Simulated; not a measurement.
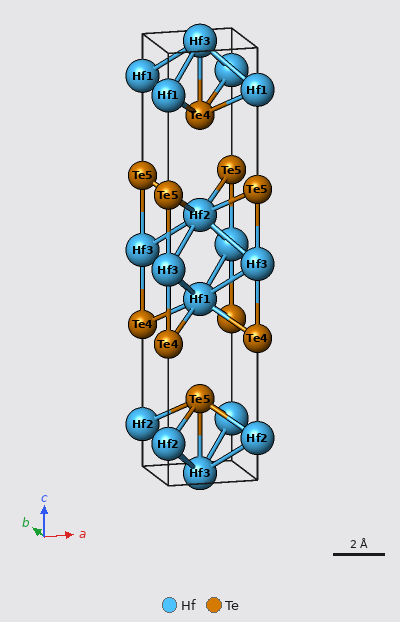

**Figure 1.** The structure (ball-and-stick view of the cell 2 times as large as that of the calculation, set on its symmetry axes, seen slightly off an axis; atoms are numbered from 1 in the order of the input).

# Run report: Hf3Te2, single-point calculation

The run: single-point calculation of Hf3Te2 (5 atoms in the cell). Method and program: DFT PBE+D3(BJ), scalar-relativistic, plane waves, PAW, no spin polarisation.

The structure derives from a Materials Project entry. Figures and captions count atoms from 1; the log counts them from 0 in places.

### The program's output
```
basis.fft_grid_basis auto: the FFT boxes are laid along the combinations [[1, -1, 0], [0, 1, 0], [1, 0, 1]] of the cell's own vectors, 5.193, 9.153 and 3.672 Å long. The dense box has 40×72×30 points. Along the cell's own vectors, as sized, it would have 72×72×72, 4.32 times as many. Of the 16 symmetry operations that the crystal satisfies within crystal.symmetry.tolerance (time reversal apart; of a slab, those that keep its plane) the dense box along the cell's own vectors carries 16, and the one as laid loses 14 of those. basis.fft_grid_basis: typed keeps the cell's own vectors: state it where this run's energies or levels are differenced outside the engine with another run's, or held beside a run that keeps those vectors. Those combinations have planes normal to reciprocal vector 3, as the cell's own vectors have. Each planar average written beside output.write_density, output.write_potential has a row for each plane of the box: 30. The volumetric files lie along those combinations, not along the cell's own vectors: a cube or XSF file states them, and fields.json those of NumPy files.
Engine: dft, aarch64-unknown-linux-gnu
Pseudopotentials: kind: paw
Pseudopotential: Hf, paw, valence charge 26, recommended cutoff 420 eV (normal), Hf.paw
Pseudopotential: Te, paw, valence charge 16, recommended cutoff 420 eV (normal), Te.paw
Functional definition: PBE
  parameter kappa = 0.804
  parameter beta = 0.06672455060314922
  exchange = pbe_x(kappa = kappa, mu = beta*pi^2/3)
  correlation = pbe_c(beta = beta)
Crystal: 5 atoms, lattice volume = 118.349 Å³
Basis set: ecut = 520 eV, 3181 PW (Γ), FFT grids on a1−a2, a2, a1+a3, exchange–correlation on 80×144×60 points (8 copies of the dense FFT grid, shifted against one another)
Bands: 66, of which v1, the nominal top of the filled ones, is band 55 counted from 1 (54 counted from 0)
Symmetry: 16 space group operations
Space group: I4/mmm (ITA 139), of the structure as read, at distance tolerance 4.9e-5 Å
k-points: 349 of 4096
Non-local potential: Hf, projectors of the file, l = 0: 3, l = 1: 2, l = 2: 2, l = 3: 3
Non-local potential: Te, projectors of the file, l = 0: 2, l = 1: 2, l = 2: 2, l = 3: 2
PAW form: soft (Blöchl's): semilocal exchange-correlation on the pseudo side does not see the compensation charge
PAW one-centre angular grid: Hf, 590 points (default); XC on 64 Gauss nodes
PAW one-centre angular grid: Te, 590 points (default); XC on 64 Gauss nodes
Initial density: superposition of atomic densities (neutral atoms: chi_scale 0, normalization atom), corrected by the library's trained network
Initial wavefunctions: pseudopotential atomic-orbital guess
Functional: x = pbe(κ = 0.804, μ = 0.2195149727645171), c = pbe(β = 0.06672455060314922)
SCF iter   1: F=—  HF=-61129.425726 eV  |F-HF|=—  |Δ(HF+E_count)|=         —  Δρ=4.75e-3  dr2=1.38e-1  ethr=1.77e-3  ⟨swp⟩=5.9  Hψ=77050  notcnv=0
preconditioner: auto → Kerker (q_TF=auto, 2.695 Å⁻¹)  [metal: Δε(μ)=0.014 eV  Ē_g=16.560 eV  σ=0.150 eV  W_gap=0.05  n_scr=42 (ndim 8)  ℏωp=31.3 eV  f_vac=0.002  D(μ)=2.33/eV (n_scr^D=12)]
SCF iter   2: F=—  HF=-61129.418562 eV  |F-HF|=—  |Δ(HF+E_count)|=   7.16e-3  Δρ=3.07e-3  dr2=6.80e-2  ethr=1.26e-4  ⟨swp⟩=1.0  Hψ=26531  notcnv=0  defer=5
SCF iter   3: F=—  HF=-61129.413006 eV  |F-HF|=—  |Δ(HF+E_count)|=   5.56e-3  Δρ=9.32e-4  dr2=4.80e-3  ethr=6.18e-5  ⟨swp⟩=2.0  Hψ=24418  notcnv=0  defer=5
SCF iter   4: F=—  HF=-61129.411500 eV  |F-HF|=—  |Δ(HF+E_count)|=   1.51e-3  Δρ=7.03e-4  dr2=1.36e-3  ethr=4.36e-6  ⟨swp⟩=2.0  Hψ=36612  notcnv=0  defer=5
SCF iter   5: F=—  HF=-61129.411141 eV  |F-HF|=—  |Δ(HF+E_count)|=   3.60e-4  Δρ=2.98e-4  dr2=2.05e-4  ethr=1.24e-6  ⟨swp⟩=2.0  Hψ=33179  notcnv=0  defer=5
SCF iter   6: F=—  HF=-61129.411132 eV  |F-HF|=—  |Δ(HF+E_count)|=   8.51e-6  Δρ=1.06e-4  dr2=2.69e-5  ethr=1.86e-7  ⟨swp⟩=2.2  Hψ=40645  notcnv=0  defer=5
SCF iter   7: F=—  HF=-61129.411251 eV  |F-HF|=—  |Δ(HF+E_count)|=   1.19e-4  Δρ=5.58e-5  dr2=7.70e-6  ethr=2.45e-8  ⟨swp⟩=2.0  Hψ=40779  notcnv=0  defer=7
SCF iter   8: F=—  HF=-61129.411245 eV  |F-HF|=—  |Δ(HF+E_count)|=   5.75e-6  Δρ=2.37e-5  dr2=1.06e-6  ethr=7.00e-9  ⟨swp⟩=2.0  Hψ=40434  notcnv=0  defer=7
SCF iter   9: F=—  HF=-61129.411245 eV  |F-HF|=—  |Δ(HF+E_count)|=   8.50e-9  Δρ=1.21e-5  dr2=3.12e-7  ethr=9.63e-10  ⟨swp⟩=2.0  Hψ=40270  notcnv=0  defer=7
SCF iter  10: F=-61129.411245 eV  HF=-61129.411245 eV  |F-HF|=1.75e-8  |Δ(HF+E_count)|=   1.88e-8  Δρ=3.86e-6  dr2=3.74e-8  ethr=9.09e-11  ⟨swp⟩=13.9  Hψ=162012  notcnv=0
SCF 1 converged in 10 iterations: F = -61129.411245 eV  dr2 = 3.74e-8
  greatest PAW one-centre occupation: 0.998 electrons in one spin orbital (limit 2), on the Hf atom at site 2 (counted from 0), in its partial waves of l = 0
```

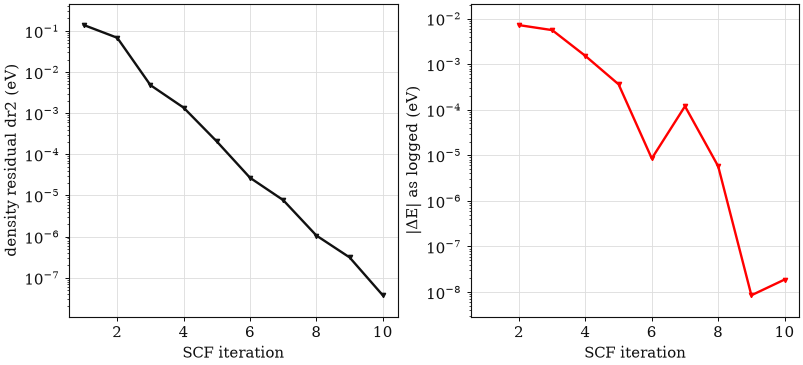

**Figure 2.** Convergence of the self-consistent field: density residual dr2 and size of the energy change against the SCF iteration. The residual falls at every step.

```
SCF converged after 10 iterations
Free energy (F): -61129.411245 eV
Harris-Foulkes:  -61129.411245 eV  (|F-HF|=1.75e-8)
Internal energy: -61129.384429 eV  (E = F + TS)
E sigma→0 (E₀):  -61129.397837 eV
Entropy (-TS):   -0.026816 eV (-5.363 meV/atom)
Fermi energy:    16.883100 eV
--- Per-component energies (eV) ---
  E_band       = -405.387113
  E_kinetic    = 1636.348537
  E_local      = -21125.611716  (includes V_loc(G=0)·N_el)
  E_nonlocal   = -4352.774932
  E_hartree    = 10468.888641
  E_xc         = -1150.850506
  E_vxc        = -1010.067715  (∫ρ·V_xc dr)
  E_paw        = -30107.673789  (= ΣΔE_a)
  E_vpaw       = 3508.954480  (= ΣTr[D̂ρ^β])
  E_aug_tail   = -0.000024  (compensation charges beyond the density's cutoff)
  E_ewald      = -16495.219085
  E_disp       = -2.491555  (pairwise vdW)
  E_smearing   = -0.026816  (= −TS)
  E_closure    = -0.000000  (closes the sum)
  Σ components = -61129.411245   (vs F -61129.411245, Δ=0.00e0)
--- Forces (eV/Å), atoms counted from 1 ---
  atom   1  Hf    -0.00000000    -0.00000000     0.01010190
  atom   2  Hf     0.00000000     0.00000000    -0.01010190
  atom   3  Hf     0.00000000     0.00000000     0.00000000
  atom   4  Te     0.00000000     0.00000000    -0.00095083
  atom   5  Te    -0.00000000     0.00000000     0.00095083
  max |Σ_I F_I| component: 2.17e-18 eV/Å
--- Stress (GPa, compression-positive) ---
        0.014053       0.000000       0.000000
        0.000000       0.014053       0.000000
        0.000000       0.000000      -0.015953
  P = ⅓ Tr σ = 0.0041 GPa (0.041 kbar)
--- Band table (eV; the first three rows and the last of 349) ---
  k-point 0: bands = ["-45.1540", "-45.1482", "-44.5956", "-20.2552", "-20.2525", "-20.2459", "-20.2459", "-20.2407", "-20.2407", "-20.2400", "-20.2379", "-20.2340", "-20.2323", "-13.8731", "-13.8550", "-13.8550", "-13.8304", "-13.7944", "-13.7944", "-13.3807", "-13.1077", "-13.1077", "3.6842", "4.5678", "4.8589", "4.8589", "4.8621", "4.8621", "4.8637", "4.8646", "4.8664", "4.8690", "4.8721", "4.8732", "4.8732", "4.8773", "4.8773", "4.9491", "5.3909", "5.4043", "5.4043", "5.4217", "5.4283", "5.4491", "5.4491", "10.3736", "13.3060", "13.6091", "14.6271", "14.9469", "14.9469", "15.6642", "15.6642", "15.8396", "18.0741", "18.1493", "18.1493", "18.4069", "18.9102", "19.0414", "19.1969", "19.4416", "19.4416", "20.5484", "21.0759", "21.9532"]
  k-point 1: bands = ["-45.1536", "-45.1480", "-44.5956", "-20.2549", "-20.2523", "-20.2461", "-20.2456", "-20.2416", "-20.2408", "-20.2395", "-20.2384", "-20.2332", "-20.2315", "-13.8863", "-13.8600", "-13.8418", "-13.8408", "-13.7980", "-13.7946", "-13.3722", "-13.1149", "-13.1095", "3.7544", "4.6108", "4.8587", "4.8592", "4.8622", "4.8624", "4.8633", "4.8644", "4.8668", "4.8694", "4.8725", "4.8730", "4.8739", "4.8768", "4.8769", "4.9608", "5.3924", "5.4038", "5.4040", "5.4222", "5.4281", "5.4490", "5.4491", "10.4743", "13.2934", "13.4989", "14.5205", "14.5595", "14.8709", "15.5271", "15.5986", "16.1983", "17.8337", "18.1700", "18.2054", "18.4799", "18.4910", "19.1723", "19.2719", "19.5947", "19.6342", "20.4443", "20.8871", "22.0030"]
  k-point 2: bands = ["-45.1526", "-45.1475", "-44.5955", "-20.2539", "-20.2516", "-20.2466", "-20.2447", "-20.2430", "-20.2412", "-20.2397", "-20.2397", "-20.2311", "-20.2295", "-13.8993", "-13.8743", "-13.8684", "-13.8311", "-13.8080", "-13.7907", "-13.3543", "-13.1324", "-13.1146", "3.9554", "4.7098", "4.8581", "4.8598", "4.8620", "4.8623", "4.8633", "4.8643", "4.8678", "4.8706", "4.8723", "4.8737", "4.8756", "4.8759", "4.8766", "5.0140", "5.3981", "5.4024", "5.4034", "5.4237", "5.4282", "5.4488", "5.4491", "10.7674", "13.1691", "13.2212", "13.8605", "14.3170", "14.7621", "15.2124", "15.5458", "16.5454", "17.3733", "17.5494", "18.3873", "18.4670", "18.6238", "19.4105", "19.4540", "20.0207", "20.0340", "20.2993", "20.9020", "21.8580"]
  k-point 348: bands = ["-45.1540", "-45.1482", "-44.5956", "-20.2543", "-20.2534", "-20.2459", "-20.2459", "-20.2406", "-20.2406", "-20.2400", "-20.2379", "-20.2340", "-20.2323", "-13.8723", "-13.8551", "-13.8551", "-13.8311", "-13.7944", "-13.7944", "-13.3808", "-13.1077", "-13.1077", "3.7962", "4.4268", "4.8590", "4.8590", "4.8621", "4.8621", "4.8637", "4.8645", "4.8690", "4.8721", "4.8731", "4.8731", "4.8774", "4.8774", "4.8790", "4.9060", "5.3849", "5.4043", "5.4043", "5.4217", "5.4283", "5.4491", "5.4491", "11.3225", "11.7014", "14.2095", "14.6087", "14.9226", "14.9226", "15.7061", "15.7061", "15.8952", "18.0759", "18.1456", "18.1456", "18.2969", "18.8903", "19.1921", "19.2683", "19.3433", "19.3433", "20.2483", "20.8654", "21.9603"]
```

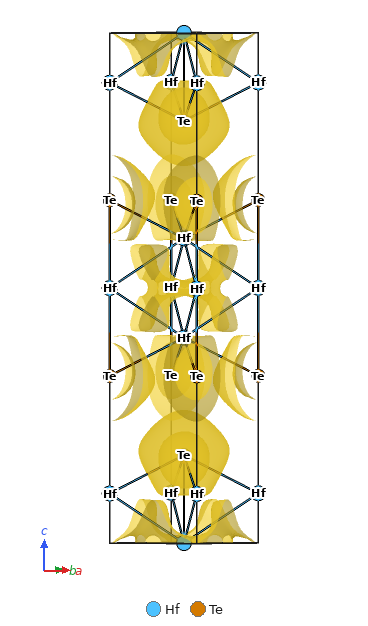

**Figure 3.** Isosurface of the electron localisation function at 0.5 (yellow), seen at an oblique angle. Only the valence region is drawn (cores and ρ < 0.01 e/Å³ removed). Sticks mark near contacts. The outline is the cell set on symmetry axes. Along the contacts the grid gives the following. Hf–Te (2.91 Å): the ELF is about 0.45 at the midpoint; a polar contact without a shared pair, in a metal. Hf–Hf (3.11 Å): the ELF is about 0.25 at the midpoint (no shared electron pair). The fields are those of the smooth PAW valence density.

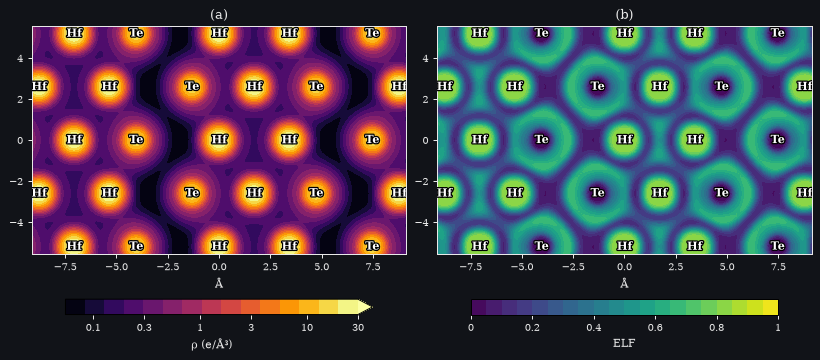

**Figure 4.** (a) valence charge density (pseudo); (b) electron localisation function on the (11̄0) plane of the conventional cell. The plane passes through Hf and Te nuclei. Hf–Te (2.91 Å): the density is about 0.31 e/Å³ at the midpoint; the ELF is about 0.45 at the midpoint; a polar contact without a shared pair, in a metal. Hf–Hf (3.11 Å): ρ at the midpoint is about 0.2 e/Å³; the ELF is about 0.25 at the midpoint; no shared electron pair. Hf–Te (3.02 Å): ρ is about 0.25 e/Å³ halfway; the ELF is about 0.35 at the midpoint (a polar contact without a shared pair, in a metal). Away from the nuclei the density in this plane falls to 0.06 e/Å³ at its lowest. The ELF has a maximum of about 0.60 in the space between the atoms. The strong features right at Hf lie inside the PAW spheres (semicore, d or f shells) and say nothing about bonding.

The run was set up as follows.

### The input
```yaml
crystal:
  lattice:
    - [-1.8360710335, 1.8360710335, 8.7765727618]
    - [1.8360710335, -1.8360710335, 8.7765727618]
    - [1.8360710335, 1.8360710335, -8.7765727618]
  atoms:
    - { symbol: Hf, position: [0.9027187633, 0.9027187633, 0.0] }
    - { symbol: Hf, position: [0.0972812367, 0.0972812367, 0.0] }
    - { symbol: Hf, position: [0.5, 0.5, 0.0] }
    - { symbol: Te, position: [0.3277049262, 0.3277049262, 0.0] }
    - { symbol: Te, position: [0.6722950738, 0.6722950738, 0.0] }
basis:
  ecutwfc: 520.0
kpoints:
  mp_grid: { grid: [16, 16, 16] }
hamiltonian:
  xc: pbe
  dispersion: d3bj
scf:
  occupations: { method: gaussian, width: 0.15 }
output:
  forces: true
  stress: true
  eigenvalues: true
  write_density: true
  write_potential: true
  elf: true
  volumetric_format: npy
```

Run as:
```bash
dft run input.yaml --threads 4 --pin off --max-ram 8192MiB --backend cpu --events-out ev --progress --plain --runs-dir out
```

### Key numbers

- outcome: converged
- space group (tolerance 0.01 Å): I4/mmm (139)
- electrons treated: 110
- free energy: −61129.4112 eV
- Fermi energy: 16.883 eV
- gap on the k-point mesh: none (metallic)
- pressure: 0.00 GPa
- largest force (length of the vector): 0.010 eV/Å
- hardware: 4 threads of Arm Neoverse V1, 24 GiB of memory available, shared host
- wall time: 1.7 min (CPU time 6.6 min)
- peak memory: 2.3 GiB

### Notes

Spin–orbit coupling is left out, which matters for Hf.
